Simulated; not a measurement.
**WN2: single-point calculation**

WN2 (R-3m, 9 atoms in the cell), computed with DFT, PBE, dispersion d3bj, plane waves, PAW, no spin polarisation.

The structure derives from an entry of the Crystallography Open Database.

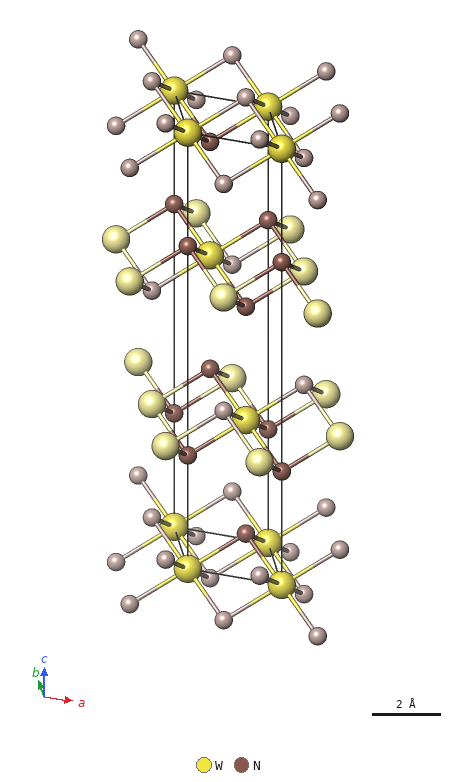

Fig. 1: The input geometry (ball-and-stick view of the cell of the calculation, seen at an oblique angle; neighbours outside the cell are drawn fainter).

### The input
```yaml
crystal:
  lattice:
    - [3.0059394101, 0.0, 0.0]
    - [-1.502969705, 2.6032198914, 0.0]
    - [0.0, 0.0, 14.2098706013]
  atoms:
    - { symbol: W, position: [0.0, 0.0, 0.0] }
    - { symbol: W, position: [0.6666666667, 0.3333333333, 0.3333333333] }
    - { symbol: W, position: [0.3333333333, 0.6666666667, 0.6666666667] }
    - { symbol: "N", position: [0.3333333333, 0.6666666667, 0.9267755602] }
    - { symbol: "N", position: [0.0, 0.0, 0.7398911065] }
    - { symbol: "N", position: [0.0, 0.0, 0.2601088935] }
    - { symbol: "N", position: [0.6666666667, 0.3333333333, 0.0732244398] }
    - { symbol: "N", position: [0.6666666667, 0.3333333333, 0.5934422269] }
    - { symbol: "N", position: [0.3333333333, 0.6666666667, 0.4065577731] }
basis:
  ecutwfc: 420
kpoints:
  mp_grid: { grid: [15, 15, 4] }
hamiltonian:
  xc: pbe
  dispersion: d3bj
scf:
  occupations: { method: gaussian, width: 0.01 }
  n_extra_bands: 4
output:
  forces: true
  eigenvalues: true
  stress: true
```

Hardware: 1 thread of an Arm (aarch64) CPU, shared host.

Command:
```bash
dft run input.yaml --threads 1 --pin off --max-ram 1331MiB --backend cpu --events-out ev --progress --plain --runs-dir out
```

### What the program printed
```
scf.n_extra_bands = 4 over 36 filled bands (N_el = 72.0): the run solves 40 bands
Engine: dft, aarch64-unknown-linux-gnu
Pseudopotentials: kind: paw
Pseudopotential: W, paw, valence charge 14, recommended cutoff 420 eV (normal), W.paw
Pseudopotential: N, paw, valence charge 5, recommended cutoff 420 eV (normal), N.paw
Functional definition: PBE
  parameter kappa = 0.804
  parameter beta = 0.06672455060314922
  exchange = pbe_x(kappa = kappa, mu = beta*pi^2/3)
  correlation = pbe_c(beta = beta)
Crystal: 9 atoms, lattice volume = 111.194 Å³
Basis set: ecut = 420 eV, 2111 PW (Γ), exchange–correlation on 48×48×192 points (8 copies of the dense FFT grid, shifted against one another)
Bands: 40, of which v1, the nominal top of the filled ones, is band 36 counted from 1 (35 counted from 0)
Symmetry: 36 space group operations
Space group: R-3m (ITA 166), of the structure as read, at distance tolerance 4.8e-5 Å
k-points: 100 of 900
Non-local potential: W, projectors of the file, l = 0: 3, l = 1: 2, l = 2: 2, l = 3: 1
Non-local potential: N, projectors of the file, l = 0: 2, l = 1: 2, l = 2: 1
PAW form: soft (Blöchl's): semilocal exchange-correlation on the pseudo side does not see the compensation charge
PAW one-centre angular grid: W, 590 points (default); XC on 64 Gauss nodes
PAW one-centre angular grid: N, 110 points (default); XC on 64 Gauss nodes
Initial density: superposition of atomic densities (neutral atoms: chi_scale 0, normalization atom), corrected by the library's trained network
Initial wavefunctions: pseudopotential atomic-orbital guess
Functional: x = pbe(κ = 0.804, μ = 0.2195149727645171), c = pbe(β = 0.06672455060314922)
SCF iter   1: F=—  HF=-33459.485170 eV  |F-HF|=—  |Δ(HF+E_count)|=         —  Δρ=1.06e-2  dr2=1.44e-1  ethr=1.77e-3  ⟨swp⟩=6.8  Hψ=16966  notcnv=0
preconditioner: auto → Resta (q_TF=auto, 2.538 Å⁻¹)  ε∞=10.7  [insulator: Δε(μ)=0.238 eV  Ē_g=7.848 eV  σ=0.010 eV  W_gap=1.00  n_scr=28 (ndim 8)  ℏωp=24.4 eV  f_vac=0.061  D(μ)=0.00/eV (n_scr^D=0)  ε∞_Penn≈10.7]
SCF iter   2: F=—  HF=-33459.461398 eV  |F-HF|=—  |Δ(HF+E_count)|=   2.38e-2  Δρ=5.72e-3  dr2=3.02e-2  ethr=2.00e-4  ⟨swp⟩=2.0  Hψ=6495  notcnv=0
SCF iter   3: F=—  HF=-33459.455901 eV  |F-HF|=—  |Δ(HF+E_count)|=   5.50e-3  Δρ=2.37e-3  dr2=1.31e-2  ethr=4.19e-5  ⟨swp⟩=2.0  Hψ=6373  notcnv=0
SCF iter   4: F=—  HF=-33459.453471 eV  |F-HF|=—  |Δ(HF+E_count)|=   2.43e-3  Δρ=7.83e-4  dr2=8.82e-4  ethr=1.82e-5  ⟨swp⟩=2.0  Hψ=6162  notcnv=0
SCF iter   5: F=—  HF=-33459.453772 eV  |F-HF|=—  |Δ(HF+E_count)|=   3.02e-4  Δρ=2.15e-4  dr2=4.42e-5  ethr=1.23e-6  ⟨swp⟩=2.0  Hψ=6443  notcnv=0
SCF iter   6: F=—  HF=-33459.453711 eV  |F-HF|=—  |Δ(HF+E_count)|=   6.18e-5  Δρ=5.26e-5  dr2=3.08e-6  ethr=6.14e-8  ⟨swp⟩=2.0  Hψ=6272  notcnv=0
SCF iter   7: F=-33459.453719 eV  HF=-33459.453719 eV  |F-HF|=2.26e-7  |Δ(HF+E_count)|=   7.86e-6  Δρ=8.68e-6  dr2=5.33e-8  ethr=1.39e-10  ⟨swp⟩=5.1  Hψ=21178  notcnv=0
SCF 1 converged in 7 iterations: F = -33459.453719 eV  dr2 = 5.33e-8
  greatest PAW one-centre occupation: 1.000 electrons in one spin orbital (limit 2), on the W atom at site 2 (counted from 0), in its partial waves of l = 0
SCF converged after 7 iterations
Free energy (F): -33459.453719 eV
Harris-Foulkes:  -33459.453719 eV  (|F-HF|=2.26e-7)
Internal energy: -33459.453719 eV  (E = F + TS)
E sigma→0 (E₀):  -33459.453719 eV
Fermi energy:    11.487439 eV
--- Per-component energies (eV) ---
  E_band       = -642.285249
  E_kinetic    = 2122.435019
  E_local      = -5215.648855  (includes V_loc(G=0)·N_el)
  E_nonlocal   = 269.365836
  E_hartree    = 1916.769481
  E_xc         = -1157.215319
  E_vxc        = -1168.549740  (∫ρ·V_xc dr)
  E_paw        = -26446.039804  (= ΣΔE_a)
  E_vpaw       = -483.425210  (= ΣTr[D̂ρ^β])
  E_aug_tail   = 0.000312  (compensation charges beyond the density's cutoff)
  E_ewald      = -4946.820159
  E_disp       = -2.300231  (pairwise vdW)
  E_smearing   = -0.000000  (= −TS)
  E_closure    = -0.000000  (closes the sum)
  Σ components = -33459.453719   (vs F -33459.453719, Δ=0.00e0)
--- Forces (eV/Å), atoms counted from 1 ---
  atom   1  W     -0.00000000     0.00000000     0.00000000
  atom   2  W      0.00000000     0.00000000    -0.00000000
  atom   3  W     -0.00000000     0.00000000     0.00000000
  atom   4  N      0.00000000    -0.00000000     0.00074490
  atom   5  N     -0.00000000     0.00000000    -0.00074490
  atom   6  N      0.00000000    -0.00000000     0.00074490
  atom   7  N      0.00000000     0.00000000    -0.00074490
  atom   8  N      0.00000000    -0.00000000     0.00074490
  atom   9  N     -0.00000000     0.00000000    -0.00074490
  max |Σ_I F_I| component: 2.71e-16 eV/Å
--- Stress (GPa, compression-positive) ---
        0.010440      -0.000000       0.000000
       -0.000000       0.010440      -0.000000
        0.000000      -0.000000       0.036572
  P = ⅓ Tr σ = 0.0192 GPa (0.192 kbar)
--- Band table (eV; the first three rows and the last of 100) ---
  k-point 0: bands = ["-63.8192", "-63.8192", "-63.8192", "-28.0134", "-28.0134", "-28.0124", "-27.8152", "-27.8152", "-27.8152", "-27.8152", "-27.8151", "-27.8151", "-5.0973", "-4.9688", "-4.9688", "-1.6380", "-1.6380", "-1.3197", "4.9858", "5.4242", "5.4242", "5.4431", "5.4431", "5.4431", "5.4431", "5.8463", "5.8463", "9.7725", "9.7725", "11.0638", "11.0638", "11.0638", "11.0638", "11.0980", "11.1361", "11.1361", "11.5431", "11.5431", "11.5633", "11.5633"]
  k-point 1: bands = ["-63.8192", "-63.8192", "-63.8192", "-28.0137", "-28.0131", "-28.0125", "-27.8152", "-27.8152", "-27.8152", "-27.8152", "-27.8152", "-27.8152", "-5.0865", "-5.0134", "-4.9349", "-1.7146", "-1.5330", "-1.3487", "5.0529", "5.4259", "5.4259", "5.4368", "5.4368", "5.4477", "5.4477", "5.5256", "6.1209", "9.4090", "10.2270", "10.9800", "11.0483", "11.0483", "11.0861", "11.0861", "11.1289", "11.1289", "11.5457", "11.5457", "11.5584", "11.5584"]
  k-point 2: bands = ["-63.8192", "-63.8192", "-63.8192", "-28.0138", "-28.0127", "-28.0127", "-27.8152", "-27.8152", "-27.8152", "-27.8152", "-27.8152", "-27.8152", "-5.0562", "-5.0562", "-4.9222", "-1.7426", "-1.4271", "-1.4271", "5.2433", "5.2433", "5.4306", "5.4306", "5.4306", "5.4306", "5.4494", "5.4494", "6.2345", "9.2645", "10.6621", "10.6621", "11.0430", "11.0430", "11.1104", "11.1104", "11.1104", "11.1104", "11.5518", "11.5518", "11.5518", "11.5518"]
  k-point 99: bands = ["-63.7744", "-63.7744", "-63.7744", "-28.2734", "-28.2734", "-28.2734", "-28.2734", "-28.2734", "-28.2734", "-27.8810", "-27.8810", "-27.8810", "-2.5245", "-2.5245", "-2.5245", "-2.5244", "-2.5244", "-2.5244", "5.8314", "5.8314", "5.8314", "6.0255", "6.0255", "6.0255", "6.7211", "6.7211", "6.7211", "8.7314", "8.7314", "8.7314", "8.9217", "8.9217", "8.9217", "9.9815", "9.9815", "9.9815", "12.1376", "12.1376", "12.1376", "14.5348"]
```

### Summary

| quantity | value |
| --- | --- |
| outcome | converged |
| space group (tolerance 0.01 Å) | R-3m (166) |
| electrons treated | 72 |
| free energy | −33459.4537 eV |
| Fermi energy | 11.487 eV |
| gap on the k-point mesh | 0.11 eV |
| pressure | 0.02 GPa |
| largest force (length of the vector) | 0.001 eV/Å |
| wall time | 33 s |
| peak memory | 0.56 GiB |

### Notes

Settings chosen away from the usual ones: scf.n_extra_bands set to 4. Spin–orbit coupling is left out, which matters for W.
